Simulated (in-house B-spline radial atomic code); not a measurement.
**Gd⁶²⁺: ionisation energy by several methods**

Aim: the ionisation energy of Gd⁶²⁺ by several methods, each as the difference of two self-consistent energies (Gd⁶²⁺ and the next ion, 1s1).

Program: in-house B-spline radial atomic code version 1. Level of theory: non-relativistic, several functionals, spin-polarised, exact exchange averaged over the configuration; spherical all-electron atom at the radial basis limit. These are calculated values, not measurements, unless marked.

### 1 The atom as given

```
element       : gadolinium (Z = 64)
charge        : +62
electrons     : 2
configuration : 1s2
nucleus       : point
```

Where spins are not typed, each open shell is filled with up spins first.

### 2 CAM-B3LYP, a range-separated hybrid

Settings, as recorded:

```ini
Z = 64
electrons = 2.0
configuration = 1s2
hamiltonian = nr
method = camb3lyp
spin_polarised = True
exact_exchange = averaged over the configuration
```

On the command line:

```
$ python run_scf.py task.json out
```

The settings of every run stand in task.json; they run in order.

From the run's result record (rounded, not every field):

```text
{
  "status": "converged",
  "scf [iteration, energy, orbital gradient]": [
    [1, -4055.42157501, 2.02],
    [2, -4055.86261713, 0.0151],
    [3, -4055.86262744, 0.00748],
    [4, -4055.86262998, 0.00372],
    [5, -4055.86263082, 2.15e-05],
    [6, -4055.86263082, 1.46e-07]
  ],
  "energy [hartree]": {"total": -4055.86263082, "kinetic": 4055.84394545, "nuclear": -8151.72448046, "coulomb": 79.5406460688, "exact_exchange": -7.7276401049, "xc": -31.7951017747},
  "orbitals [hartree, bohr; up spins, the down spins are equal]": [
    ["name", "occ", "eps", "<r>", "<r^2>", "<1/r>", "r_max", "density_at_nucleus"],
    ["1s up", 1.0, -1996.3372, 0.023583, 0.00074224, 63.685, 0.015684, 82630.0]
  ],
  "sum_r [bohr^k]": {"-1": 127.3707, "1": 0.04716501, "2": 0.001484482},
  "density_at_nucleus [bohr^-3]": 165259.2,
  "spin_density_at_nucleus [bohr^-3]": 0.0,
  "mass_velocity [hartree]": -1100.28,
  "darwin [hartree]": 884.7005,
  "radius_at_0.001 [bohr]": 0.1495,
  "radius_enclosing_fraction [bohr]": {"0.5": 0.02101, "0.9": 0.04187, "0.99": 0.06622},
  "slater [hartree]": {"F0(1s up,1s up)": 39.77, "F0(1s up,1s down)": 39.77, "F0(1s down,1s down)": 39.77},
  "ionisation_energy [hartree]": 2008.02614
}
```

Run time: 0.25 s. Hardware: 1 thread, shared host.

The run also solves the next ion with the same method; the record keeps the difference, ionisation_energy. radius_at_0.001 is where the density falls to 0.001 electrons per bohr³.

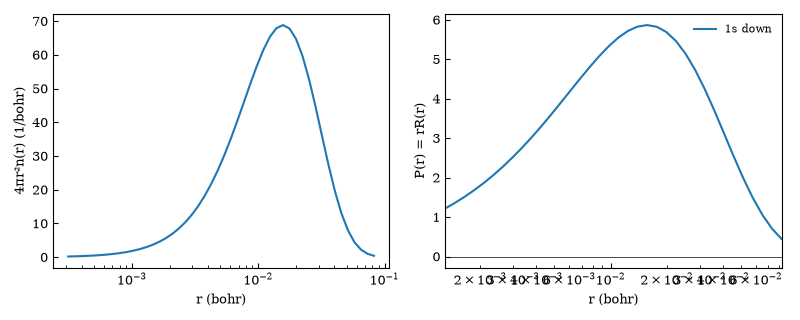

Radial density (left) and the radial functions of 1s down (right).

On the record's full grid the radial density has clear maxima near r = 0.016 bohr.

X-ray form factor of the spherical density:

```csv
sinθ/λ (1/Å),f (electrons)
0,2.000
0.1,2.000
0.2,2.000
0.3,1.999
0.4,1.998
0.6,1.996
0.8,1.993
1,1.989
1.4,1.979
1.8,1.965
2.5,1.933
4,1.836
6,1.658
```

### 3 B3LYP, a global hybrid

The settings differ from step 2 so:

```diff
@@ -4,3 +4,3 @@
 hamiltonian = nr
-method = camb3lyp
+method = b3lyp
 spin_polarised = True
```

From the record:

```text
{
  "status": "converged",
  "iterations": 6,
  "energy [hartree]": {"total": -4055.52219062, "kinetic": 4055.42560089, "nuclear": -8151.30417736, "coulomb": 79.5367296254, "exact_exchange": -7.95367296254, "xc": -31.226670813},
  "orbitals [hartree, bohr; up spins, the down spins are equal]": [
    ["name", "occ", "eps", "<r>"],
    ["1s up", 1.0, -1996.2455, 0.023584]
  ],
  "sum_r [bohr^k]": {"-1": 127.3641, "1": 0.04716725, "2": 0.001484616},
  "ionisation_energy [hartree]": 2007.85682
}
```

Wall time 0.04 s (1 thread, shared host).

### 4 M06-2X, a global hybrid

The settings differ from step 3 so:

```diff
@@ -4,3 +4,3 @@
 hamiltonian = nr
-method = b3lyp
+method = m062x
 spin_polarised = True
```

From the record:

```text
{
  "status": "converged",
  "iterations": 6,
  "energy [hartree]": {"total": -4055.9581592, "kinetic": 4055.87257599, "nuclear": -8151.74862023, "coulomb": 79.5350536021, "exact_exchange": -21.4744644726, "xc": -18.1427040883},
  "orbitals [hartree, bohr; up spins, the down spins are equal]": [
    ["name", "occ", "eps", "<r>"],
    ["1s up", 1.0, -2000.3507, 0.023584]
  ],
  "sum_r [bohr^k]": {"-1": 127.3711, "1": 0.04716805, "2": 0.001484644},
  "ionisation_energy [hartree]": 2008.09104
}
```

It took 0.07 s on 1 thread, shared host.

Meta-GGA runs start from a PBE run whose iterations are not counted.

### 5 Results

| method | rung | total energy (hartree) | ΔSCF (eV) | −ε highest (eV) | ΔSCF less tabulated (eV) |
| --- | --- | --- | --- | --- | --- |
| B3LYP | global hybrid | -4055.5222 | 54636.6 | 54320.6 (1s up) | -3147.3 |
| M06-2X | global hybrid | -4055.9582 | 54642.9 | 54432.3 (1s up) | -3141.0 |
| CAM-B3LYP | range-separated hybrid | -4055.8626 | 54641.2 | 54323.1 (1s up) | -3142.7 |

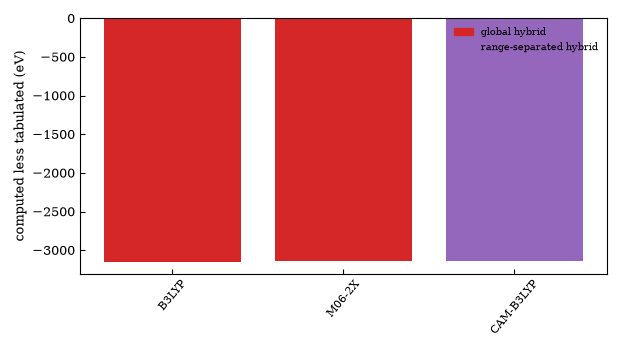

Error of each method against the tabulated value; one colour a rung.

**Reading.** Tables give 57783.9 ± 0.08 eV (tabulated theoretical; NIST Atomic Spectra Database) for the ionisation energy. M06-2X misses by -3141.0 eV, the least, and B3LYP by -3147.3 eV (5.4 %), the most. All methods miss on the same side by much the same amount, which points to something that they share. These runs lack relativity altogether, which can outweigh the gaps between the methods, so the nearest may be so by luck. These runs leave out relativity, which matters at this nuclear charge.

Cost against accuracy (CPU time on one thread of a shared host; * marks runs that also wrote radial tables):

| method | CPU time | miss (eV) |
| --- | --- | --- |
| B3LYP* | 0.04 s | -3147.3 |
| M06-2X | 0.07 s | -3141.0 |
| CAM-B3LYP* | 0.24 s | -3142.7 |
